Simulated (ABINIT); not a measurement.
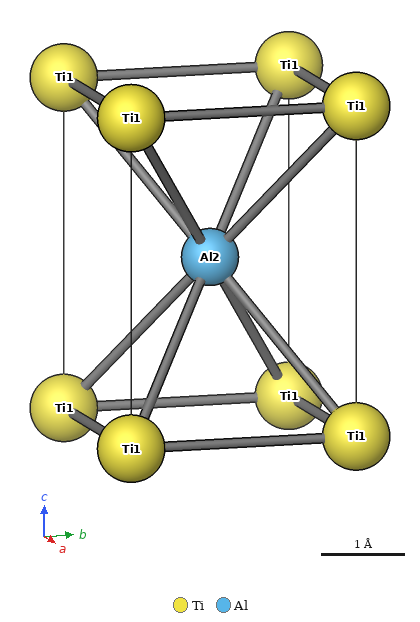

Fig. 1: The structure as given in the input (ball-and-stick view of the cell of the calculation, seen slightly off an axis; atoms are numbered from 1 in the order of the input). An atom can appear more than once, as a periodic image. Near neighbours in the periodic cell (some may lie outside the picture): Ti has 8 Al at 2.85 Å and 4 Ti at 2.84 Å; Al has 4 Al at 2.84 Å and 8 Ti at 2.85 Å.

Positron calculation, with input and output: TiAl (part 1 of 2)

The run: positron calculation of TiAl (P4/mmm, 2 atoms in the cell). Method and program: Kohn-Sham DFT of a periodic cell, LDA, JTH PAW LDA v2.0, no spin polarisation (ABINIT 10.8.3).

The structure derives from an entry of the Crystallography Open Database.

## Input file
```
# Datasets
ndtset 2

# Pseudopotentials
pp_dirpath "./"
pseudos "Ti.LDA_PW-JTH.xml, Al.LDA_PW-JTH.xml"

# Structure
acell 5.3617199334 5.3617199334 7.6705873125
rprim
     1.0000000000     0.0000000000     0.0000000000
     0.0000000000     1.0000000000     0.0000000000
     0.0000000000     0.0000000000     1.0000000000
ntypat 2
znucl 22 13
natom 2
typat 1 2
xred
            0.0            0.0            0.0
            1/2            1/2            1/2

# Plane-wave basis
ecut 353.748021 eV
pawecutdg 26.0

# Exchange and correlation
ixc 7

# SCF cycle
nstep 80
diemac 1000.0

# Output
iomode 3
prteig 0
prtebands 0
prtwf 0

# Dataset 1: electrons
kptopt1 1
ngkpt1 6 6 5
nshiftk1 1
shiftk1 0.0 0.0 0.0
nband1 12
occopt1 7
tsmear1 0.00734986
tolvrs1 1.0e-10
prtden1 1

# Dataset 2: positron in the electrons' density
positron2 1
ixcpositron2 1
getden2 1
kptopt2 0
nkpt2 1
kpt2 0.0 0.0 0.0
nband2 1
occopt2 2
occ2 1.0
posocc2 1.0
toldfe2 1.0e-7
nline2 10
nnsclo2 2
optforces2 0
optstress2 0
prtden2 0
```

Launch command:
```bash
abinit run.abi > log 2>&1
```

## Output
```
.Version 10.8.3 of ABINIT
 DATASET    1 : space group P4/m m m (#123); Bravais tP (primitive tetrag.)
================================================================================
 Values of the parameters that define the memory need for DATASET  1.
     intxc =       0    ionmov =       0      iscf =      17    lmnmax =      18
     lnmax =       6     mgfft =      27  mpssoang =       3    mqgrid =    3001
     natom =       2  nloc_mem =       2    nspden =       1   nspinor =       1
    nsppol =       1      nsym =      16    n1xccc =       1    ntypat =       2
    occopt =       7   xclevel =       1
       mpw =         508          nfft =        8748          nkpt =          30
 PAW method is used; the additional fine FFT grid is defined by:
   mgfftf=        36    nfftf =     26244
================================================================================
================================================================================

 DATASET    2 : space group P4/m m m (#123); Bravais tP (primitive tetrag.)
================================================================================
 Values of the parameters that define the memory need for DATASET  2.
     intxc =       0    ionmov =       0      iscf =      17    lmnmax =      18
     lnmax =       6     mgfft =      27  mpssoang =       3    mqgrid =    3001
     natom =       2  nloc_mem =       2    nspden =       1   nspinor =       1
    nsppol =       1      nsym =      16    n1xccc =       1    ntypat =       2
    occopt =       2   xclevel =       1
       mpw =         249          nfft =        8748          nkpt =           1
 PAW method is used; the additional fine FFT grid is defined by:
   mgfftf=        36    nfftf =     26244
================================================================================
================================================================================

--------------------------------------------------------------------------------
------------- Echo of variables that govern the present computation ------------
--------------------------------------------------------------------------------
 -outvars: echo values of preprocessed input variables --------
            acell      5.3617199334E+00  5.3617199334E+00  7.6705873125E+00 Bohr
              amu      4.78800000E+01  2.69815390E+01
           diemac      1.00000000E+03
             ecut      1.30000000E+01 Hartree
           getden1          0
           getden2          1
              ixc           7
           jdtset        1    2
           kptopt1          1
           kptopt2          0
         kptrlatt        6    0    0      0    6    0      0    0    5
          kptrlen1     3.21703196E+01
          kptrlen2     3.00000000E+01
            natom           2
            nband1         12
            nband2          1
           ndtset           2
            ngfft          18      18      27
          ngfftdg          27      27      36
             nkpt1         30
             nkpt2          1
            nline1          4
            nline2         10
           nnsclo1          0
           nnsclo2          2
            nstep          80
             nsym          16
           ntypat           2
           occopt1          7
           occopt2          2
        optforces1          2
        optforces2          0
        optstress1          1
        optstress2          0
        pawecutdg      2.60000000E+01 Hartree
         positron1          0
         positron2          1
           prtden1          1
           prtden2          0
        prtebands           0
           prteig           0
            prtwf           0
           shiftk1     0.00000000E+00  0.00000000E+00  0.00000000E+00
           shiftk2     5.00000000E-01  5.00000000E-01  5.00000000E-01
          spgroup         123
           toldfe1     0.00000000E+00 Hartree
           toldfe2     1.00000000E-07 Hartree
           tolvrs1     1.00000000E-10
           tolvrs2     0.00000000E+00
           tsmear1     7.34986000E-03 Hartree
           tsmear2     1.00000000E-02 Hartree
            typat      1  2
           useylm           1
           xangst      0.0000000000E+00  0.0000000000E+00  0.0000000000E+00
                       1.4186499990E+00  1.4186499990E+00  2.0295499986E+00
            xcart      0.0000000000E+00  0.0000000000E+00  0.0000000000E+00
                       2.6808599667E+00  2.6808599667E+00  3.8352936563E+00
             xred      0.0000000000E+00  0.0000000000E+00  0.0000000000E+00
                       5.0000000000E-01  5.0000000000E-01  5.0000000000E-01
            znucl       22.00000   13.00000

================================================================================

 chkinp: Checking input parameters for consistency, jdtset=   1.

 chkinp: Checking input parameters for consistency, jdtset=   2.

================================================================================
== DATASET  1 ==================================================================

--- !DatasetInfo
iteration_state: {dtset: 1, }
dimensions: {natom: 2, nkpt: 30, mband: 12, nsppol: 1, nspinor: 1, nspden: 1, mpw: 508, }
cutoff_energies: {ecut:  13.0, pawecutdg:  26.0, }
electrons: {nelect:   1.50000000E+01, charge:   0.00000000E+00, occopt:   7.00000000E+00, tsmear:   7.34986000E-03, }
meta: {optdriver: 0, ionmov: 0, optcell: 0, iscf: 17, paral_kgb: 0, }
...

 Exchange-correlation functional for the present dataset will be:
  LDA: Perdew-Wang 92 LSD fit to Ceperley-Alder data - ixc=7
  J.P.Perdew and Y.Wang, PRB 45, 13244 (1992)

 Real(R)+Recip(G) space primitive vectors, cartesian coordinates (Bohr,Bohr^-1):
 R(1)=  5.3617199  0.0000000  0.0000000  G(1)=  0.1865073  0.0000000  0.0000000
 R(2)=  0.0000000  5.3617199  0.0000000  G(2)=  0.0000000  0.1865073  0.0000000
 R(3)=  0.0000000  0.0000000  7.6705873  G(3)=  0.0000000  0.0000000  0.1303681
 Unit cell volume ucvol=  2.2051436E+02 bohr^3
 Angles (23,13,12)=  9.00000000E+01  9.00000000E+01  9.00000000E+01 degrees

 Coarse grid specifications (used for wave-functions):

 getcut: wavevector=  0.0000  0.0000  0.0000  ngfft=  18  18  27
         ecut(hartree)=     13.000   => boxcut(ratio)=   2.06839

 Fine grid specifications (used for densities):

 getcut: wavevector=  0.0000  0.0000  0.0000  ngfft=  27  27  36
         ecut(hartree)=     26.000   => boxcut(ratio)=   2.04466

--- Pseudopotential description ------------------------------------------------
- pspini: atom type   1  psp file is ./Ti.LDA_PW-JTH.xml
 Pseudopotential format is: paw10
 basis_size (lnmax)=  6 (lmn_size= 18), orbitals=   0   0   1   1   2   2
 Spheres core radius: rc_sph= 2.30802695
 Shapefunction is BESSEL type: shapef(r,l)=aa(1,l)*jl(q(1,l)*r)+aa(2,l)*jl(q(2,l)*r)
 Radius for shape functions =  2.01037111
 Compensation charge density is not taken into account in XC energy/potential

- pspini: atom type   2  psp file is ./Al.LDA_PW-JTH.xml
 Pseudopotential format is: paw10
 basis_size (lnmax)=  4 (lmn_size=  8), orbitals=   0   0   1   1
 Spheres core radius: rc_sph= 1.90363307
 Shapefunction is SIN type: shapef(r)=[sin(pi*r/rshp)/(pi*r/rshp)]**2
 Radius for shape functions =  1.60786206
 Compensation charge density is not taken into account in XC energy/potential

   3.04123206E+02                                ecore*ucvol(ha*bohr**3)
--------------------------------------------------------------------------------

================================================================================

--- !BeginCycle
iteration_state: {dtset: 1, }
solver: {iscf: 17, nstep: 80, nline: 4, wfoptalg: 10, }
tolerances: {tolvrs: 1.00E-10, }
...

     iter   Etot(hartree)      deltaE(h)  residm     nres2
 ETOT  1  -60.080880493093    -6.008E+01 3.809E+00 4.705E+00
 ETOT  2  -60.893222629861    -8.123E-01 1.352E-01 6.238E-01
 ETOT  3  -60.889253247763     3.969E-03 6.751E-02 2.239E-01
 ETOT  4  -60.888133507477     1.120E-03 9.239E-03 8.847E-03
 ETOT  5  -60.888118495647     1.501E-05 4.414E-03 1.276E-03
 ETOT  6  -60.888111306321     7.189E-06 1.250E-03 1.390E-04
 ETOT  7  -60.888110744318     5.620E-07 6.401E-03 1.153E-05
 ETOT  8  -60.888110719554     2.476E-08 8.137E-04 9.575E-07
 ETOT  9  -60.888110715541     4.014E-09 5.353E-04 1.686E-08
 ETOT 10  -60.888110715584    -4.383E-11 6.941E-05 4.328E-10
 ETOT 11  -60.888110715583     1.350E-12 4.517E-05 6.458E-11

 At SCF step   11       nres2   =  6.46E-11 < tolvrs=  1.00E-10 =>converged.

 Cartesian components of stress tensor (hartree/bohr^3)
  sigma(1 1)=  2.55175427E-04  sigma(3 2)=  0.00000000E+00
  sigma(2 2)=  2.55175427E-04  sigma(3 1)=  0.00000000E+00
  sigma(3 3)=  2.09116065E-04  sigma(2 1)=  0.00000000E+00

--- !ResultsGS
iteration_state: {dtset: 1, }
comment   : Summary of ground state results
lattice_vectors:
- [  5.3617199,   0.0000000,   0.0000000, ]
- [  0.0000000,   5.3617199,   0.0000000, ]
- [  0.0000000,   0.0000000,   7.6705873, ]
lattice_lengths: [   5.36172,    5.36172,    7.67059, ]
lattice_angles: [ 90.000,  90.000,  90.000, ] # degrees, (23, 13, 12)
lattice_volume:   2.2051436E+02
convergence: {deltae:  1.350E-12, res2:  6.458E-11, residm:  4.517E-05, diffor: null, }
etotal    :  -6.08881107E+01
entropy   :   0.00000000E+00
fermie    :   3.03030128E-01
cartesian_stress_tensor: # hartree/bohr^3
- [  2.55175427E-04,   0.00000000E+00,   0.00000000E+00, ]
- [  0.00000000E+00,   2.55175427E-04,   0.00000000E+00, ]
- [  0.00000000E+00,   0.00000000E+00,   2.09116065E-04, ]
pressure_GPa:  -7.0558E+00
xred      :
- [  0.0000E+00,   0.0000E+00,   0.0000E+00, Ti]
- [  5.0000E-01,   5.0000E-01,   5.0000E-01, Al]
cartesian_forces: # hartree/bohr
- [ -0.00000000E+00,  -0.00000000E+00,  -0.00000000E+00, ]
- [ -0.00000000E+00,  -0.00000000E+00,  -0.00000000E+00, ]
force_length_stats: {min:   0.00000000E+00, max:   0.00000000E+00, mean:   0.00000000E+00, }
...

 Integrated electronic density in atomic spheres:
 ------------------------------------------------
 Atom  Sphere_radius  Integrated_density
    1        2.30803         10.20472451
    2        1.90363          0.79483902

================================================================================

 ----iterations are completed or convergence reached----

 Mean square residual over all n,k,spin=   34.045E-08; max=  45.171E-06
 reduced coordinates (array xred) for    2 atoms
       0.000000000000      0.000000000000      0.000000000000
       0.500000000000      0.500000000000      0.500000000000
 rms dE/dt=  0.0000E+00; max dE/dt=  0.0000E+00; dE/dt below (all hartree)
    1       0.000000000000      0.000000000000      0.000000000000
    2       0.000000000000      0.000000000000      0.000000000000

 cartesian coordinates (angstrom) at end:
    1      0.00000000000000     0.00000000000000     0.00000000000000
    2      1.41864999903739     1.41864999903739     2.02954999863147

 cartesian forces (hartree/bohr) at end:
    1     -0.00000000000000    -0.00000000000000    -0.00000000000000
    2     -0.00000000000000    -0.00000000000000    -0.00000000000000
 frms,max,avg= 0.0000000E+00 0.0000000E+00   0.000E+00  0.000E+00  0.000E+00 h/b
```
